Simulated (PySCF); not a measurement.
# 3-amino-1-propanol: NMR shifts and electronic excitations at several levels of theory, part 1 of 2

Aim: compute the NMR shifts and electronic excitations of 3-amino-1-propanol (`NCCCO`) at several levels, and see how far they spread and what each costs.

Programs: PySCF 2.14.0, with density-fitted response routines of our own. Each step states its level of theory. These are calculated values for one molecule in the gas phase, unless marked as measured. Atoms are numbered from 0 throughout.

**What was measured.**

From Muller, Mokrushina, Arlt, J. Chem. Eng. Data 57 (2012) 1231, supporting information: dipole moment (phase not stated) 2.69 D.

The results are compared with them further down.

## Step 1: The starting structure

14 atoms, charge 0, multiplicity 1; geometry from: GFN2-xTB. The atoms were then displaced at random by about 0.01 Å, so the start is not that level's minimum.

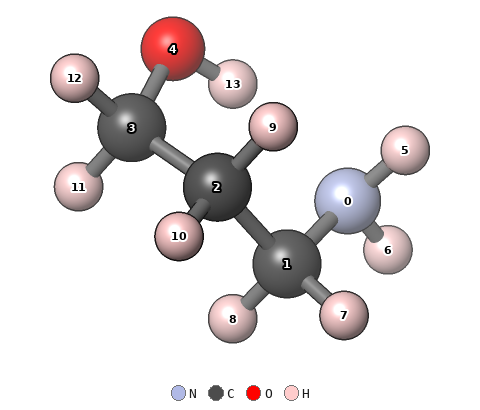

The starting geometry (nitrogen light blue, carbon dark grey, oxygen red, hydrogen pink), atoms numbered.

## Step 2: Geometry optimisation at PBE0-D3(BJ)/def2-TZVP

Job settings and geometry (Å):

```
{"job": {"xc": "PBE0", "basis": "def2-TZVP", "d3": "d3bj", "grid": 2, "shake": 0.01, "kind": "geom"}, "charge": 0, "multiplicity": 1}
N      0.923850     1.165930    -0.601290
C      1.027190    -0.246900    -0.365660
C      0.007570    -0.697660     0.687990
C     -1.384320    -0.491110     0.229320
O     -1.771120     0.852200     0.106810
H      1.175280     1.715480     0.220260
H      1.514310     1.479500    -1.368350
H      2.064280    -0.525970    -0.051560
H      0.817650    -0.748810    -1.287420
H      0.183900    -0.128360     1.624930
H      0.180970    -1.754810     0.922010
H     -1.554810    -1.009660    -0.723050
H     -2.136750    -0.919450     0.950550
H     -1.055170     1.294550    -0.352300
```

Started as:

```
OMP_NUM_THREADS=2 python probes_run.py task.json out
```

The driver reads the jobs from task.json and runs them one after another.

The program printed:

```text
step   0  E = -249.51828734  max force = 0.041638
step   1  E = -249.52063674  max force = 0.012134
step   2  E = -249.52153856  max force = 0.003429
step   3  E = -249.52176320  max force = 0.001751
step   4  E = -249.52194253  max force = 0.003231
step   5  E = -249.52206299  max force = 0.002998
step   6  E = -249.52212180  max force = 0.001917
step   7  E = -249.52213331  max force = 0.000363
optimisation converged
```

Run time: 4.8 min. Hardware: 2 threads of Intel Xeon at 2.50GHz, shared host; peak memory 1.1 GiB.

Relaxation path:

| step | energy from step 0 (eV) | largest force component (eV/Å) |
| --- | --- | --- |
| 0 | 0.0000 | 2.1411 |
| 1 | -0.0639 | 0.6240 |
| 2 | -0.0885 | 0.1763 |
| 3 | -0.0946 | 0.0900 |
| 4 | -0.0995 | 0.1661 |
| 5 | -0.1027 | 0.1542 |
| 6 | -0.1043 | 0.0986 |
| 7 | -0.1047 | 0.0187 |

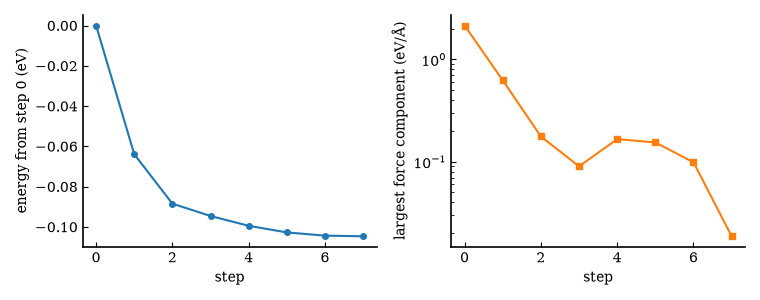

Energy and force, step by step.

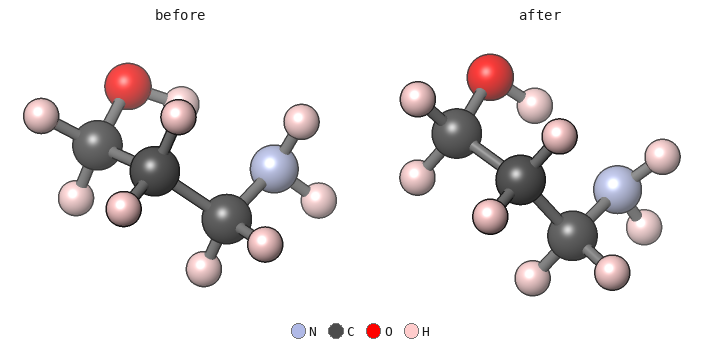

Before and after, at one scale.

Distances of close pairs at the start and the end, largest changes first:

| bond | before (Å) | after (Å) | change (Å) |
| --- | --- | --- | --- |
| C2–C3 | 1.480 | 1.520 | +0.040 |
| C3–H12 | 1.127 | 1.094 | -0.033 |
| N0–C1 | 1.436 | 1.465 | +0.028 |
| C1–H8 | 1.070 | 1.095 | +0.025 |
| C1–H7 | 1.119 | 1.099 | -0.020 |
| O4–H13 | 0.959 | 0.973 | +0.014 |
| C1–C2 | 1.534 | 1.520 | -0.014 |
| C2–H9 | 1.110 | 1.097 | -0.014 |

The final coordinates are the input of the step that follows.

| at the end point | value |
| --- | --- |
| point group (found at 0.08 Å tolerance) | C1 |
| rotational constants (GHz, main isotopes) | 7.459, 3.972, 2.885 |
| dipole moment (D) | 3.48 |

## Step 3: NMR shieldings: PBE0/pcSseg-2

Job settings and geometry (Å):

```
{"job": {"kind": "nmr", "xc": "PBE0", "basis": "pcSseg-2"}, "charge": 0, "multiplicity": 1}
N      0.721476     1.080529    -0.974950
C      0.885762    -0.325338    -0.598999
C      0.198367    -0.622873     0.723608
C     -1.302052    -0.380475     0.691663
O     -1.640644     0.972918     0.520077
H      1.277632     1.675180    -0.371729
H      1.033452     1.241605    -1.923766
H      1.940048    -0.631661    -0.546437
H      0.420393    -0.930380    -1.384188
H      0.644743    -0.015374     1.520024
H      0.385821    -1.670676     0.982739
H     -1.744971    -1.002833    -0.104242
H     -1.748161    -0.705507     1.635913
H     -1.052623     1.301752    -0.181812
```

With the program's defaults for keys left out, this is: GIAO PBE0/pcSseg-2 NMR shielding, non-relativistic, gas phase.

The program printed:

```text
coarse grid: 10992 points
cycle   1  E = -249.4265780518  dE =  4.403e-01  |g| = 6.844e-01  |ddm| = 2.312e+00
cycle   2  E = -249.3298070283  dE =  9.677e-02  |g| = 1.002e+00  |ddm| = 1.651e+00
cycle   3  E = -249.5170314774  dE = -1.872e-01  |g| = 8.549e-02  |ddm| = 1.189e+00
cycle   4  E = -249.5181316157  dE = -1.100e-03  |g| = 3.999e-02  |ddm| = 7.557e-02
cycle   5  E = -249.5184676951  dE = -3.361e-04  |g| = 9.378e-03  |ddm| = 3.608e-02
cycle   6  E = -249.5184843459  dE = -1.665e-05  |g| = 2.314e-03  |ddm| = 9.196e-03
cycle   7  E = -249.5184854399  dE = -1.094e-06  |g| = 5.840e-04  |ddm| = 1.913e-03
final grid: 104176 points
cycle   8  E = -249.5183089796  dE = -1.151e-04  |g| = 9.476e-03  |ddm| = 4.639e-02
cycle   9  E = -249.5182931186  dE =  1.586e-05  |g| = 1.303e-02  |ddm| = 1.418e-02
cycle  10  E = -249.5183280774  dE = -3.496e-05  |g| = 1.134e-03  |ddm| = 9.167e-03
cycle  11  E = -249.5183282872  dE = -2.098e-07  |g| = 4.108e-04  |ddm| = 1.096e-03
cycle  12  E = -249.5183283206  dE = -3.341e-08  |g| = 6.555e-05  |ddm| = 3.594e-04
cycle  13  E = -249.5183283214  dE = -8.201e-10  |g| = 1.915e-05  |ddm| = 9.070e-05
converged SCF energy = -249.5183283214

GIAO shielding tensors (ppm)
atom      isotropic    diamagn.    paramagn.     s11        s22        s33       span
  0 N      223.118     310.923     -87.805    194.122    231.869    243.363     49.241
  1 C      136.005     239.167    -103.163    119.369    137.404    151.241     31.872
  2 C      149.002     243.196     -94.194    136.689    153.665    156.650     19.961
  3 C      114.658     235.413    -120.755     90.682    104.793    148.498     57.816
  4 O      280.754     384.974    -104.220    250.912    267.456    323.893     72.981
  5 H       30.926      31.670      -0.744     24.936     28.682     39.160     14.225
  6 H       30.440      30.540      -0.100     23.454     27.211     40.656     17.202
  7 H       28.085      29.470      -1.385     22.345     27.657     34.253     11.907
  8 H       28.726      30.824      -2.098     25.110     27.776     33.293      8.183
  9 H       29.809      30.947      -1.139     26.412     28.710     34.304      7.892
 10 H       30.172      29.842       0.330     26.098     28.259     36.159     10.061
 11 H       27.543      29.342      -1.799     23.434     27.068     32.127      8.694
 12 H       27.699      27.811      -0.112     23.260     27.379     32.458      9.198
 13 H       26.427      30.018      -3.591     13.187     23.819     42.274     29.087
```

It took 74 s on 2 threads of Intel Xeon at 2.50GHz, shared host; peak memory 2 GiB.

The references, computed at this level on geometries of the same kind, shield at (ppm): ¹H TMS 31.52, ¹³C TMS 186.0, ¹⁵N NH3 263.8, ¹⁷O H2O 329.5. Their shielding less the atom's gives the shift. The references are single molecules in the gas phase, so shifts against H2O, NH3, PH3, H3PO4 or CFCl3 are not on the usual liquid scales and can be off by tens of ppm. Atoms listed in one row are averaged.

| atoms | environment | σ (ppm) | δ (ppm) |
| --- | --- | --- | --- |
| C3 | sp3 CH2 bonded to O | 114.7 | 71.4 |
| C1 | sp3 CH2 bonded to N | 136.0 | 50.0 |
| C2 | sp3 CH2 | 149.0 | 37.0 |
| H13 | hydrogen on an alcohol oxygen | 26.43 | 5.10 |
| H11, H12 | hydrogen on an sp3 CH2 bonded to O | 27.62 | 3.90 |
| H7, H8 | hydrogen on an sp3 CH2 bonded to N | 28.41 | 3.12 |
| H9, H10 | hydrogen on an sp3 CH2 | 29.99 | 1.53 |
| H5, H6 | hydrogen on an amine nitrogen | 30.68 | 0.84 |
| N0 | amine nitrogen | 223.1 | 40.7 |
| O4 | alcohol oxygen | 280.8 | 48.8 |

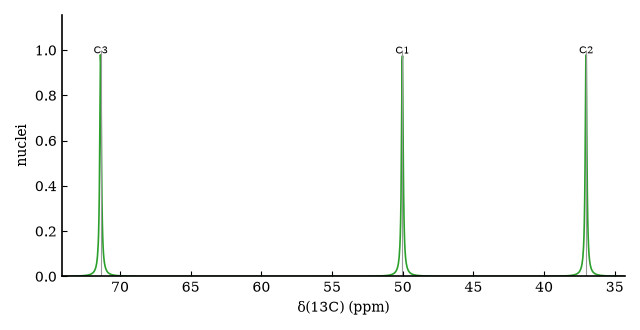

¹³C lines at the computed shifts, without couplings. Lines are broadened to a width of 0.14 ppm (Lorentzian).

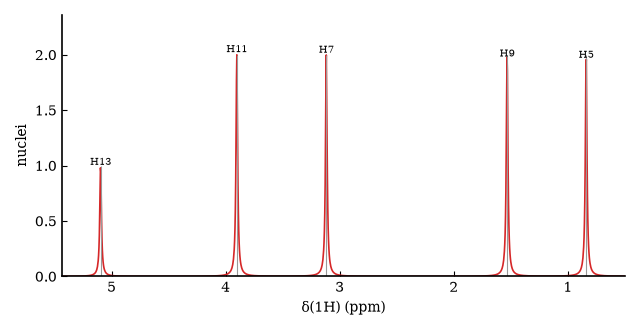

¹H lines at the computed shifts, without couplings. Lines are broadened to a width of 0.02 ppm (Lorentzian).

The run also stored atomic charges by several schemes (e):

| atoms | Mulliken | IAO | Hirshfeld | ESP fit |
| --- | --- | --- | --- | --- |
| N0 | -0.42 | -0.57 | -0.20 | -0.71 |
| C1 | 0.07 | -0.15 | -0.03 | 0.28 |
| C2 | -0.08 | -0.28 | -0.09 | -0.26 |
| C3 | 0.23 | -0.04 | -0.01 | 0.24 |
| O4 | -0.43 | -0.60 | -0.26 | -0.61 |

IAO charges:

N0 -0.57; C1 -0.15; C2 -0.28; C3 -0.04; O4 -0.60; H5 0.26; H6 0.26; H7 0.12; H8 0.14; H9 0.13; H10 0.14; H11 0.11; H12 0.14; H13 0.34

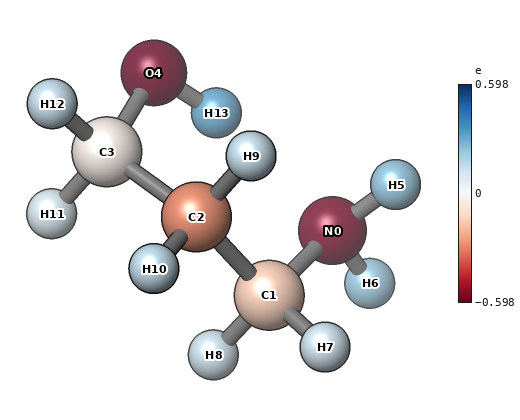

IAO charges, as colours on the atoms.

Mayer bond orders: N0–C1 0.96, C1–C2 0.95, C2–C3 0.98, C3–O4 0.97.

(Continued in part 2 of 2.)
